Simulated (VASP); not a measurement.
## Which native defect does SiNi3 form most easily?

Aim: formation energies of the vacancies and antisites of SiNi3, in the two limits of its composition. The start is a cell from a database of measured crystal structures.

Calculated with VASP 6.6.1; PBE, spin-polarised from a ferromagnetic start; plane waves and PAW (Ni, Si), in the first sound run; inputs show where later runs differ.

The database entry behind the starting cell differs from later determinations by our own check (an axis about 0.9 % long against later determinations), so it need not match the best structure at ambient conditions.

**1. The host crystal**

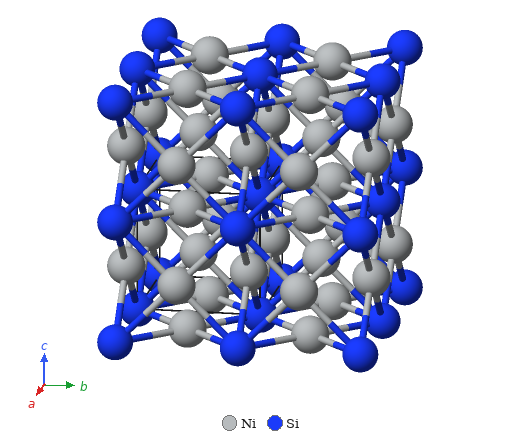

The cell as given, slightly off an axis (nickel light grey, silicon blue). 2×2×2 cells are drawn. Some periodic images of atoms are drawn too.

Coordinates:

```xyz
4
Lattice="3.5420 0.0000 0.0000 0.0000 3.5420 0.0000 0.0000 0.0000 3.5420" Properties=species:S:1:pos:R:3 pbc="T T T"
Ni    1.7710    1.7710    0.0000
Ni    1.7710    0.0000    1.7710
Ni    0.0000    1.7710    1.7710
Si    0.0000    0.0000    0.0000
```

**2. Relaxing the host crystal**

First cell and atoms are relaxed at a raised cutoff, so that later runs start from this functional's own cell.

INCAR reads:

```
SYSTEM = SiNi3
PREC = Accurate
ENCUT = 360
EDIFF = 1E-06
NELM = 120
ISMEAR = 1
SIGMA = 0.15
LREAL = .FALSE.
ALGO = Normal
GGA = PE
NBANDS = 27
ISPIN = 2
MAGMOM = 1 1 1 0
LASPH = .TRUE.
LMAXMIX = 4
LORBIT = 11
LWAVE = .FALSE.
LCHARG = .FALSE.
KPAR = 8
IBRION = 2
NSW = 40
ISIF = 3
EDIFFG = -0.02
POTIM = 0.4
```

POSCAR reads:

```
SiNi3
1.0
    3.5420000000      0.0000000000      0.0000000000
    0.0000000000      3.5420000000      0.0000000000
    0.0000000000      0.0000000000      3.5420000000
Ni Si
3 1
Direct
    0.5000000000      0.5000000000      0.0000000000
    0.5000000000      0.0000000000      0.5000000000
    0.0000000000      0.5000000000      0.5000000000
    0.0000000000      0.0000000000      0.0000000000
```

KPOINTS reads:

```
Automatic mesh
0
Gamma
7 7 7
0 0 0
```

Potentials, in the order of the species: Ni and Si (PBE family, release 64).

Launch:

```
$ mpirun -np 8 vasp_std
```

What it wrote:

```text
[banner, memory and clock lines left out]
running    8 mpi-ranks, on    1 nodes
 distrk:  each k-point on    1 cores,    8 groups
 distr:  one band on    1 cores,    1 groups

 POSCAR found type information on POSCAR NiSi
 POSCAR found :  2 types and       4 ions
|                                                                             |
|           W    W    AA    RRRRR   N    N  II  N    N   GGGG   !!!           |
|           W    W   A  A   R    R  NN   N  II  NN   N  G    G  !!!           |
|           W    W  A    A  R    R  N N  N  II  N N  N  G       !!!           |
|           W WW W  AAAAAA  RRRRR   N  N N  II  N  N N  G  GGG   !            |
|           WW  WW  A    A  R   R   N   NN  II  N   NN  G    G                |
|           W    W  A    A  R    R  N    N  II  N    N   GGGG   !!!           |
|                                                                             |
|     For optimal performance we recommend to set                             |
|       NCORE = 2 up to number-of-cores-per-socket                            |
|     NCORE specifies how many cores store one orbital (NPAR=cpu/NCORE).      |
|     This setting can greatly improve the performance of VASP for DFT.       |
|     The default, NCORE=1 might be grossly inefficient on modern             |
|     multi-core architectures or massively parallel machines. Do your        |
|     Unfortunately you need to use the default for GW and RPA                |
|     calculations (for HF NCORE is supported but not extensively tested      |
|     yet).                                                                   |
|                                                                             |

 LDA part: xc-table for (Slater+PW92), standard interpolation
 POSCAR, INCAR and KPOINTS ok, starting setup
 FFT: planning ... GRIDC
 FFT: planning ... GRID_SOFT
 FFT: planning ... GRID
 WAVECAR not read
 entering main loop
       N       E                     dE             d eps       ncg     rms          rms(c)
DAV:   1     0.169955729732E+03    0.16996E+03   -0.11545E+04  2184   0.125E+03
DAV:   2    -0.178109387832E+02   -0.18777E+03   -0.17538E+03  2160   0.271E+02
DAV:   3    -0.269446490158E+02   -0.91337E+01   -0.87119E+01  2441   0.756E+01
DAV:   4    -0.270963884942E+02   -0.15174E+00   -0.15147E+00  2399   0.925E+00
DAV:   5    -0.271010469792E+02   -0.46585E-02   -0.46580E-02  2578   0.149E+00    0.197E+01
DAV:   6    -0.275841705686E+02   -0.48312E+00   -0.29838E+01  2573   0.970E+01    0.192E+01
DAV:   7    -0.237201456544E+02    0.38640E+01   -0.10726E+01  2591   0.547E+01    0.382E+00
DAV:   8    -0.236817250700E+02    0.38421E-01   -0.30265E-01  2520   0.437E+00    0.153E+00
DAV:   9    -0.236720949932E+02    0.96301E-02   -0.18207E-02  2976   0.160E+00    0.647E-01
DAV:  10    -0.236705838659E+02    0.15111E-02   -0.14915E-03  2797   0.400E-01    0.338E-01
DAV:  11    -0.236699215543E+02    0.66231E-03   -0.34252E-04  2922   0.307E-01    0.104E-01
DAV:  12    -0.236699868497E+02   -0.65295E-04   -0.15027E-04  2916   0.146E-01    0.456E-02
DAV:  13    -0.236699928470E+02   -0.59973E-05   -0.17879E-05  2639   0.527E-02    0.208E-02
DAV:  14    -0.236699894129E+02    0.34341E-05   -0.28193E-06  2478   0.197E-02    0.745E-03
DAV:  15    -0.236699889905E+02    0.42240E-06   -0.10129E-06  1305   0.118E-02
   1 F= -.23669989E+02 E0= -.23671819E+02  d E =-.236700E+02  mag=     0.0003
 curvature:   0.00 expect dE= 0.000E+00 dE for cont linesearch  0.000E+00
 trial: gam= 0.00000 g(F)=  0.000E+00 g(S)=  0.931E-01 ort = 0.000E+00 (trialstep = 0.100E+01)
 search vector abs. value=  0.931E-01
 bond charge predicted
       N       E                     dE             d eps       ncg     rms          rms(c)
DAV:   1    -0.253737085254E+02   -0.17037E+01   -0.13281E+01  2280   0.531E+01    0.114E+01
DAV:   2    -0.251863154500E+02    0.18739E+00   -0.10727E+01  2558   0.612E+01    0.934E+00
DAV:   3    -0.237427091438E+02    0.14436E+01   -0.36062E+00  2574   0.330E+01    0.195E+00
DAV:   4    -0.236954679283E+02    0.47241E-01   -0.66704E-02  2825   0.262E+00    0.684E-01
DAV:   5    -0.236896679739E+02    0.58000E-02   -0.41821E-03  3152   0.643E-01    0.231E-01
DAV:   6    -0.236895675565E+02    0.10042E-03   -0.12168E-03  2214   0.307E-01    0.581E-02
DAV:   7    -0.236895594632E+02    0.80933E-05   -0.83876E-05  2610   0.982E-02    0.245E-02
DAV:   8    -0.236895536724E+02    0.57908E-05   -0.83119E-06  2919   0.395E-02    0.673E-03
DAV:   9    -0.236895526990E+02    0.97344E-06   -0.85639E-07  1215   0.135E-02
   2 F= -.23689553E+02 E0= -.23691515E+02  d E =-.195637E-01  mag=     0.0000
 trial-energy change:   -0.019564  1 .order   -0.017381   -0.093080    0.058319
 step:   0.6349(harm=  0.6148)  dis= 0.00000  next Energy=   -23.700094 (dE=-0.301E-01)
 bond charge predicted
       N       E                     dE             d eps       ncg     rms          rms(c)
DAV:   1    -0.239305390528E+02   -0.24099E+00   -0.18099E+00  2271   0.203E+01    0.432E+00
DAV:   2    -0.239454827495E+02   -0.14944E-01   -0.17596E+00  2580   0.233E+01    0.359E+00
DAV:   3    -0.237056783989E+02    0.23980E+00   -0.47162E-01  2586   0.129E+01    0.657E-01
DAV:   4    -0.237008501266E+02    0.48283E-02   -0.12397E-02  2252   0.689E-01    0.214E-01
DAV:   5    -0.237003318117E+02    0.51831E-03   -0.67934E-04  3038   0.403E-01    0.591E-02
DAV:   6    -0.237003277360E+02    0.40756E-05   -0.15937E-04  2238   0.114E-01    0.194E-02
DAV:   7    -0.237003348830E+02   -0.71469E-05   -0.10641E-05  2831   0.323E-02    0.107E-02
DAV:   8    -0.237003373530E+02   -0.24700E-05   -0.64849E-07  1227   0.121E-02    0.230E-03
DAV:   9    -0.237003372492E+02    0.10375E-06   -0.23396E-07  1131   0.712E-03
   3 F= -.23700337E+02 E0= -.23702253E+02  d E =-.303483E-01  mag=     0.0000
 curvature:  -0.31 expect dE=-0.477E-06 dE for cont linesearch -0.477E-06
 trial: gam= 0.00000 g(F)=  0.861E-65 g(S)=  0.156E-05 ort =-0.380E-03 (trialstep = 0.927E+00)
 search vector abs. value=  0.156E-05
 reached required accuracy - stopping structural energy minimisation
```

Wall time 19 s (8 MPI ranks of Intel Xeon Platinum 8375C at 2.90GHz (Ice Lake), shared host); peak memory 1.4 GiB; 2.5 min of CPU time.

The logs omit lines about the potential files and the build; timing stands in the text.

From OUTCAR (step 2):

```text
ion  position               nearest neighbor table
   1  0.500  0.500  0.000-   2 2.50   3 2.50   4 2.50   2 2.50   3 2.50   2 2.50   4 2.50   2 2.50
                             3 2.50   4 2.50   3 2.50   4 2.50
   2  0.500  0.000  0.500-   1 2.50   3 2.50   4 2.50   1 2.50   4 2.50   1 2.50   3 2.50   1 2.50
                             3 2.50   4 2.50   4 2.50   3 2.50
   3  0.000  0.500  0.500-   1 2.50   2 2.50   4 2.50   1 2.50   4 2.50   2 2.50   4 2.50   4 2.50
                             1 2.50   2 2.50   1 2.50   2 2.50
   4  0.000  0.000  0.000-   1 2.50   2 2.50   3 2.50   2 2.50   3 2.50   1 2.50   3 2.50   3 2.50
                             1 2.50   2 2.50   2 2.50   1 2.50

  LATTYP: Found a simple cubic cell.
 ALAT       =     3.5420000000

 Subroutine GETGRP returns: Found 48 space group operations
 (whereof 48 operations were pure point group operations)

The static configuration has the point symmetry O_h .

 Found     20 irreducible k-points:

   k-points           NKPTS =     20   k-points in BZ     NKDIM =     20   number of bands    NBANDS=     27

   dimension x,y,z NGX =    24 NGY =   24 NGZ =   24
   dimension x,y,z NGXF=    48 NGYF=   48 NGZF=   48

   ENCUT  =  360.0 eV  26.46 Ry    5.14 a.u.   5.48  5.48  5.48*2*pi/ulx,y,z

   NELECT =      34.0000    total number of electrons

 k-points in reciprocal lattice and weights: Automatic mesh
   0.00000000  0.00000000  0.00000000       0.003
   0.14285714  0.00000000  0.00000000       0.017
   0.28571429  0.00000000  0.00000000       0.017
   0.42857143  0.00000000  0.00000000       0.017
   0.14285714  0.14285714  0.00000000       0.035
   0.28571429  0.14285714  0.00000000       0.070
   0.42857143  0.14285714  0.00000000       0.070
   0.28571429  0.28571429  0.00000000       0.035
   0.42857143  0.28571429  0.00000000       0.070
[...]
0.42857143  0.42857143  0.28571429       0.070
   0.42857143  0.42857143  0.42857143       0.023

 average (electrostatic) potential at core
       1 -80.6534       2 -80.6534       3 -80.6534       4 -79.0587

 E-fermi :  10.6757

 spin component 1
 k-point     1 :       0.0000    0.0000    0.0000
  band No.  band energies     occupation
    ...
     12       9.8063      1.00000
     13       9.8063      1.00000
     14      10.0746      1.00000
     15      10.0746      1.00000
     16      10.4007      1.01318
     17      10.7306      0.21189
     18      10.7306      0.21189
     19      10.7306      0.21188
     20      15.5442      0.00000
     21      17.0362      0.00000
    ...

 k-point     2 :       0.1429    0.0000    0.0000
  band No.  band energies     occupation
    ...
     12       9.9149      1.00000
     13       9.9149      1.00000
     14      10.0483      1.00000
     15      10.0776      1.00000
     16      10.3041      1.00128
     17      10.7310      0.21001
     18      11.2049     -0.00000
     19      11.2049     -0.00000
     20      15.9187      0.00000
     21      16.9858      0.00000
    ...

 k-point     3 :       0.2857    0.0000    0.0000
  band No.  band energies     occupation
    ...
     12       9.6968      1.00000
     13       9.6968      1.00000
     14       9.7736      1.00000
     15       9.9653      1.00000
     16      10.1406      1.00000
     17      10.7318      0.20682
     18      12.4298     -0.00000
     19      12.4298     -0.00000
     20      16.0087      0.00000
     21      16.8502      0.00000
    ...

 k-point     4 :       0.4286    0.0000    0.0000
  band No.  band energies     occupation
    ...
     12       9.4307      1.00000
     13       9.4307      1.00000
     14       9.4606      1.00000
     15       9.6225      1.00000
     16      10.1393      1.00000
     17      10.7322      0.20489
     18      13.8953      0.00000
     19      13.8953      0.00000
     20      15.9320      0.00000
     21      16.4451      0.00000
    ...

 k-point     5 :       0.1429    0.1429    0.0000
  band No.  band energies     occupation
    ...
     13       9.8935      1.00000
     14       9.9230      1.00000
     15      10.1820      1.00002
     16      10.2036      1.00004
     17      10.6125      0.82392
     18      11.1324     -0.00007
     19      11.6985     -0.00000
     20      16.3411      0.00000
     21      17.7495      0.00000
     22      18.0249      0.00000
    ...

 k-point     6 :       0.2857    0.1429    0.0000
  band No.  band energies     occupation
    ...
     13       9.6123      1.00000
     14       9.8618      1.00000
     15      10.0299      1.00000
     16      10.0656      1.00000
     17      10.5491      1.00049
     18      11.7509     -0.00000
     19      12.8066     -0.00000
     20      16.2767      0.00000
     21      16.4852      0.00000
     22      18.0466      0.00000
    ...

  Total        0.0073302      0.0073302      0.0073302     -0.0000000      0.0000000      0.0000000
  in kB        0.2731924      0.2731924      0.2731924     -0.0000000      0.0000000      0.0000000
  external PRESSURE =       0.2731924 kB  Pullay stress =       0.0000000 kB

  energy-cutoff  :      360.00
  volume of cell :       42.99
      direct lattice vectors                 reciprocal lattice vectors
     3.503093515 -0.000000000  0.000000000     0.285461977 -0.000000000  0.000000000
     0.000000000  3.503093515 -0.000000000     0.000000000  0.285461977  0.000000000
    -0.000000000 -0.000000000  3.503093515    -0.000000000  0.000000000  0.285461977

 POSITION                                       TOTAL-FORCE (eV/Angst)
 -----------------------------------------------------------------------------------
      1.75155      1.75155      0.00000         0.000000      0.000000      0.000000
      1.75155     -0.00000      1.75155        -0.000000     -0.000000      0.000000
     -0.00000      1.75155      1.75155        -0.000000     -0.000000      0.000000
      0.00000      0.00000      0.00000         0.000000      0.000000      0.000000
 -----------------------------------------------------------------------------------
    total drift:                                0.000000     -0.000000     -0.000000

  FREE ENERGIE OF THE ION-ELECTRON SYSTEM (eV)
  ---------------------------------------------------
  free  energy   TOTEN  =       -23.7003372492 eV

  energy  without entropy=      -23.7060834771  energy(sigma->0) =      -23.70225266

 reached required accuracy - stopping structural energy minimisation

 total charge
# of ion       s       p       d       tot
------------------------------------------
    1        0.486   0.573   8.405   9.464
    2        0.486   0.573   8.405   9.464
    3        0.486   0.573   8.405   9.464
    4        0.730   0.823   0.000   1.552
--------------------------------------------------
tot          2.189   2.541  25.214  29.944

 magnetization (x)
# of ion       s       p       d       tot
------------------------------------------
    1        0.000   0.000   0.000   0.000
    2        0.000   0.000   0.000   0.000
    3        0.000   0.000   0.000   0.000
    4       -0.000  -0.000   0.000  -0.000
--------------------------------------------------
tot          0.000  -0.000   0.000   0.000

[... 5 further parts left out ...]
```

CONTCAR:

```
SiNi3
   1.00000000000000
     3.5030935149229343   -0.0000000000000000    0.0000000000000000
     0.0000000000000000    3.5030935149229343   -0.0000000000000000
    -0.0000000000000000   -0.0000000000000000    3.5030935149229343
  Ni              Si
     3     1
Direct
     0.5000000000000000    0.5000000000000000    0.0000000000000000
     0.5000000000000000    0.0000000000000000    0.5000000000000000
     0.0000000000000000    0.5000000000000000    0.5000000000000000
     0.0000000000000000    0.0000000000000000    0.0000000000000000
```

The moments of the start collapse, so the state is non-magnetic; other starts or orders were not tried. The k-mesh is coarse for a metal. The run keeps the 48 symmetry operations of its start, so it cannot find a distortion of lower symmetry.

The steps of the relaxation:

```tsv
step	energy less that of the first step (eV)	largest force (eV/Å)	pressure (GPa)	volume (Å³)
1	0.0000	0.0000	-6.47	44.44
2	-0.0196	0.0000	4.27	42.17
3	-0.0303	0.0000	0.03	42.99
```

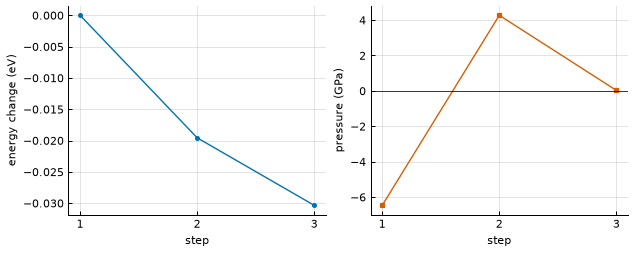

Energy and pressure along the relaxation.

```tsv
conventional cell, symmetrised	before	after	change
a (Å)	3.542	3.503	-1.1 %
b (Å)	3.542	3.503	-1.1 %
c (Å)	3.542	3.503	-1.1 %
volume (Å³/atom)	11.11	10.75	-3.3 %
```

The relaxed structure:

```cif
data_structure
_symmetry_space_group_name_H-M 'P 1'
_symmetry_Int_Tables_number 1
_cell_length_a 3.5031
_cell_length_b 3.5031
_cell_length_c 3.5031
_cell_angle_alpha 90.000
_cell_angle_beta 90.000
_cell_angle_gamma 90.000
_cell_volume 42.99
loop_
_atom_site_label
_atom_site_type_symbol
_atom_site_fract_x
_atom_site_fract_y
_atom_site_fract_z
_atom_site_occupancy
Ni1 Ni 0.50000 0.50000 0.00000 1
Ni2 Ni 0.50000 0.00000 0.50000 1
Ni3 Ni 0.00000 0.50000 0.50000 1
Si4 Si 0.00000 0.00000 0.00000 1
```

Numbers from this step:

| Quantity | Value |
| --- | --- |
| electronic cycles | 33 |
| electrons | 34 |
| free energy (TOTEN) | -23.70 eV |
| energy at zero smearing | -23.70 eV |
| Fermi energy | 10.68 eV |
| metallic | yes |

The spin moment in the PAW sphere vanishes on all atoms.

The run ended after 3 ionic steps, 0.030 eV below its first step, once forces and stress met EDIFFG = -0.02.

(Part 1 of 6 ends here.)

[Lines on the potential files, build, host, timing and source positions are cut from VASP's logs without a mark.]

[Logs are printed without paths, hosts, clocks, repeated set-up lines and the standing remarks that a program may print on its own settings, such as how far it seeks lower states.]

[Hosts, paths, dates, database ids (printed as entryN), source tags and the programs' standing remarks are cut or masked in the printed files.]

[Runs that stopped without an error message from VASP are left out.]

[In band tables of VASP the shares of atoms and orbitals are scaled to a sum of 1 inside the atoms' spheres.]
